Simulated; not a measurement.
# TiN+ (singlet): the correlation ladder at distance Ti1–N2 = 5.225 Å, def2-SVP, part 2 of 2

Gaussian basis; def2-SVP, core rule «outside noble gas», up to 10 orbitals frozen. Earlier steps stand in the parts before.

### 7 CCSDT(Q) on UHF

in.yaml

```yaml
crystal:
  periodic: [false, false, false]
  atoms:
    - {symbol: Ti, position_ang: [0.000000, 0.000000, 0.000000]}
    - {symbol: N, position_ang: [0.000000, 0.000000, 5.225000]}
basis:
  gaussian: {orbitals: def2-SVP}
total_charge: 1
magnetization: {spin_polarized: true, initial_magnetization: 0}
correlation: {method: ccsdt_q, electrons: outside_noble_gas}
```

Command:

```
> dft run in.yaml --threads 1 --pin off --events-out ev --progress --plain --max-ram 2393MiB
```

Standard output, cut to the lines that bear on the results:

```text
Functional definition: HF
  name "HF"
  cite "Fock, Z. Phys. 61, 126 (1930) doi:10.1007/BF01340294"
  parent pbe
[...]
785 factors; integrals over basis functions are off by at most 1.5e-7 eV
[...]
mean field -24556.12606425 eV, -902.4209881212 hartree, gradient 2.0e-10 eV, S^2 3.008512; 66 other end points of the search recorded, 0 dependent functions left out
determinant -24556.12606425 eV, -902.4209881212 hartree, with singles and doubles -24558.62975099 eV, -902.5129969117 hartree
determinant -24556.12604965 eV, -902.4209875847 hartree, with singles and doubles -24558.62974012 eV, -902.5129965123 hartree
determinant -24556.12601087 eV, -902.4209861596 hartree, with singles and doubles -24558.62971089 eV, -902.5129954381 hartree
determinant -24555.80694897 eV, -902.4092608510 hartree, with singles and doubles -24558.54276641 eV, -902.5098002875 hartree
[...]
determinant -24544.85304778 eV, -902.0067124071 hartree, with singles and doubles -24551.69364932 eV, -902.2580998770 hartree
determinant -24544.83535859 eV, -902.0060623414 hartree, with singles and doubles -24551.67576814 eV, -902.2574427556 hartree
determinant -24542.70030684 eV, -901.9276006366 hartree, with singles and doubles -24551.05202232 eV, -902.2345205194 hartree
10 core orbitals not correlated: weight in the atoms' cores, before any rotation towards them, 1.000 or more for the frozen orbitals, at most 0.000 for the correlated occupied ones
reference -24556.12606425 eV, -902.4209881212 hartree; 4, 4 occupied and 31, 31 virtual orbitals, 785 factors
second order -2.04659201 eV of doubles, -0.00000000 eV of singles
cycle   1  -2.40500001 eV  change   -3.6e-1 eV  update   3.1e-2
[...]
cycle 257  -2.52797860 eV  change  -9.7e-10 eV  update   9.2e-7
perturbative correction -0.00070646 eV, -0.0000259620 hartree
Total energy: -24558.65474932 eV, -902.5139155833 hartree
```

It took 3 min on 1 thread of Arm Neoverse V1, shared host; peak memory 0.31 GiB.

From the report: ⟨S²⟩ of the determinant 3.009 (pure singlet: 0.00); correlation -2.5287 eV; T1 0.004; largest double amplitude 0.04. The determinant is far from a pure spin state, so its energy mixes those of several spin states (harmless only where they are near-degenerate, as at dissociation).

### 8 CASSCF and MRCISD+Q, 2 electrons in 2 orbitals

Edit in.yaml of step 7 so:

```diff
@@ -8,3 +8,2 @@
 total_charge: 1
-magnetization: {spin_polarized: true, initial_magnetization: 0}
-correlation: {method: ccsdt_q, electrons: outside_noble_gas}
+correlation: {method: fic_mrcisd_q, electrons: outside_noble_gas, active_space: {window: {electrons: 2, orbitals: 2}}}
```

The command is unchanged.

Standard output, cut to the lines that bear on the results:

```text
Functional definition: HF
  name "HF"
  cite "Fock, Z. Phys. 61, 126 (1930) doi:10.1007/BF01340294"
  parent pbe
[...]
490 factors; integrals over basis functions are off by at most 2.2e-4 eV
[...]
mean field -24544.85306096 eV, -902.0067128914 hartree, gradient 4.7e-6 eV, S^2 0.000000; 23 other end points of the search recorded, 0 dependent functions left out; unrestricted orbitals would lower it
reference -24544.85306096 eV, -902.0067128914 hartree; 14, 14 occupied and 31, 31 virtual orbitals, 490 factors
state -24549.73096033 eV, -902.1859723868 hartree
contracted CI cycle   1: correlation 0.00000000 eV, 0.0000000000 hartree, residual 1.67e1 eV
contracted CI cycle   2: correlation -3.63859200 eV, -0.1337157897 hartree, residual 2.36e0 eV
contracted CI cycle   3: correlation -3.81076902 eV, -0.1400431786 hartree, residual 1.09e0 eV
[...]
contracted CI cycle  12: correlation -3.67284621 eV, -0.1349746087 hartree, residual 1.94e-2 eV
contracted CI cycle  13: correlation -3.67285847 eV, -0.1349750594 hartree, residual 1.11e-2 eV
contracted CI cycle  14: correlation -3.67286185 eV, -0.1349751836 hartree, residual 6.15e-3 eV
contracted CI cycle  15: correlation -3.67286334 eV, -0.1349752382 hartree, residual 4.84e-3 eV
contracted CI cycle  16: correlation -3.67286415 eV, -0.1349752681 hartree, residual 3.70e-3 eV
contracted CI cycle  17: correlation -3.67286461 eV, -0.1349752847 hartree, residual 2.47e-3 eV
contracted CI cycle  18: correlation -3.67286477 eV, -0.1349752909 hartree, residual 1.32e-3 eV
state -24549.58566671 eV, -902.1806329449 hartree; corrected -24553.87950131 eV, -902.3384284558 hartree
state -24549.73096033 eV, -902.1859723868 hartree; corrected -24554.29489534 eV, -902.3536939049 hartree
[...]
the orbitals are reached from a further start. From the first start the search ends at -24549.58566649 eV, -902.1806329367 hartree
Total energy: -24554.29489534 eV, -902.3536939049 hartree
```

Wall time 24 s (1 thread of Arm Neoverse V1, shared host).

From the report: 2 determinants; active occupations 1.00, 1.00.

### 9 CASSCF and NEVPT2, 2 electrons in 2 orbitals

Edit in.yaml of step 8 so:

```diff
@@ -8,2 +8,2 @@
 total_charge: 1
-correlation: {method: fic_mrcisd_q, electrons: outside_noble_gas, active_space: {window: {electrons: 2, orbitals: 2}}}
+correlation: {method: sc_nevpt2, electrons: outside_noble_gas, active_space: {window: {electrons: 2, orbitals: 2}}}
```

Same command.

Standard output, cut to the lines that bear on the results:

```text
Functional definition: HF
  name "HF"
  cite "Fock, Z. Phys. 61, 126 (1930) doi:10.1007/BF01340294"
  parent pbe
[...]
490 factors; integrals over basis functions are off by at most 2.2e-4 eV
[...]
mean field -24544.85306096 eV, -902.0067128914 hartree, gradient 4.7e-6 eV, S^2 0.000000; 23 other end points of the search recorded, 0 dependent functions left out; unrestricted orbitals would lower it
reference -24544.85306096 eV, -902.0067128914 hartree; 14, 14 occupied and 31, 31 virtual orbitals, 490 factors
state -24549.73096033 eV, -902.1859723868 hartree
state -24549.73096033 eV, -902.1859723868 hartree; corrected -24552.75098264 eV, -902.2969561596 hartree
state -24549.58566671 eV, -902.1806329449 hartree
state -24549.58566671 eV, -902.1806329449 hartree; corrected -24552.31223160 eV, -902.2808323563 hartree
state -24549.73096033 eV, -902.1859723868 hartree; corrected -24552.75098264 eV, -902.2969561596 hartree
[...]
the orbitals are reached from a further start. From the first start the search ends at -24549.58566649 eV, -902.1806329367 hartree
Total energy: -24552.75098264 eV, -902.2969561596 hartree
```

It took 25 s on 1 thread of Arm Neoverse V1, shared host.

From the report: 2 determinants; active occupations 1.00, 1.00.

### 10 Misses and costs

No level here is safe as a reference; UCCSDT(Q) serves as a yardstick only. Rows without a time come out of other runs: HF, MP2 and CCSD of CCSD(T), CCSDT of CCSDT(Q), CASSCF and MRCISD of the multireference runs.

Differences are taken before rounding.

```
       method  energy from the lowest RHF (kcal/mol)  from UCCSDT(Q) (kcal/mol)   time
          RHF                                   0.00                    +318.27       
          UHF                                -259.96                     +58.31       
         RMP2                                -163.17                    +155.11       
         UMP2                                -307.16                     +11.12       
         CISD                                -155.00                    +163.27    7 s
        RCCSD                                -197.56                    +120.71       
        UCCSD                                -317.70                      +0.58       
     RCCSD(T)                                -226.74                     +91.54   51 s
     UCCSD(T)                                -318.16                      +0.12   54 s
       UCCSDT                                -318.26                      +0.02       
    UCCSDT(Q)                                -318.27                          0  3 min
  CASSCF pair                                -112.49                    +205.79       
  NEVPT2 pair                                -182.13                    +136.14   25 s
  MRCISD pair                                -202.78                    +115.49       
MRCISD+Q pair                                -217.73                    +100.54   24 s
```

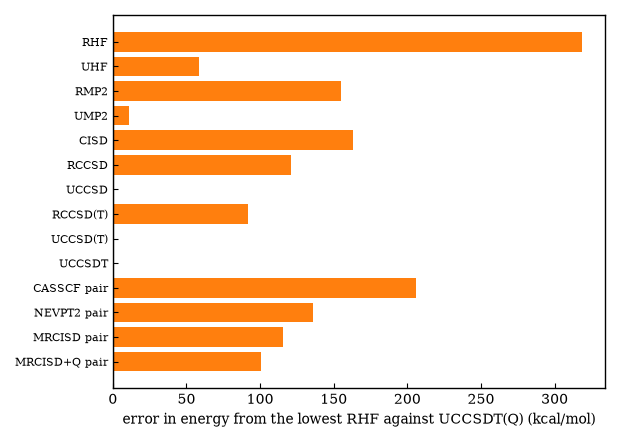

Error of each method against UCCSDT(Q).

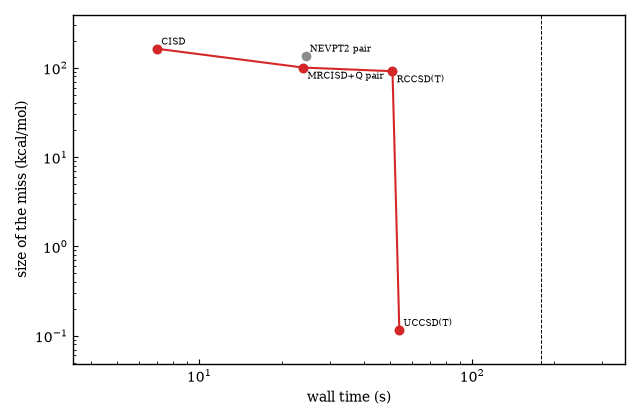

Miss against cost. Red marks the levels that no quicker level drawn beats (of those quicker than the yardstick), and the dashed line is the time of UCCSDT(Q). Times are from a shared host.

The program flags RCCSD(T) as in doubt (see the logs), so those rows may rest on another solution; read them beside their warnings.

### 11 Summary of results

The summary covers parts 1 to 2.

| quantity | value |
| --- | --- |
| UCCSDT(Q) below the RHF energy | -13.8017 eV |
| RMP2 from UCCSDT(Q) | +155.11 kcal/mol |
| UMP2 from UCCSDT(Q) | +11.12 kcal/mol |
| RCCSD from UCCSDT(Q) | +120.71 kcal/mol |
| RCCSD(T) from UCCSDT(Q) | +91.54 kcal/mol |
| UCCSD(T) from UCCSDT(Q) | +0.12 kcal/mol |
| NEVPT2 pair from UCCSDT(Q) | +136.14 kcal/mol |
| MRCISD+Q pair from UCCSDT(Q) | +100.54 kcal/mol |
| T1 diagnostic | 0.070 |

RCCSD(T) lands +91.54 kcal/mol from the yardstick (28.8 % of the correlation energy). CCSD(T) misses by +91.54 kcal/mol on the restricted determinant and by +0.12 kcal/mol on the unrestricted one; the two need not hold the same state or core. Warnings: restricted reference is unstable; spin contamination; large T1 diagnostic.
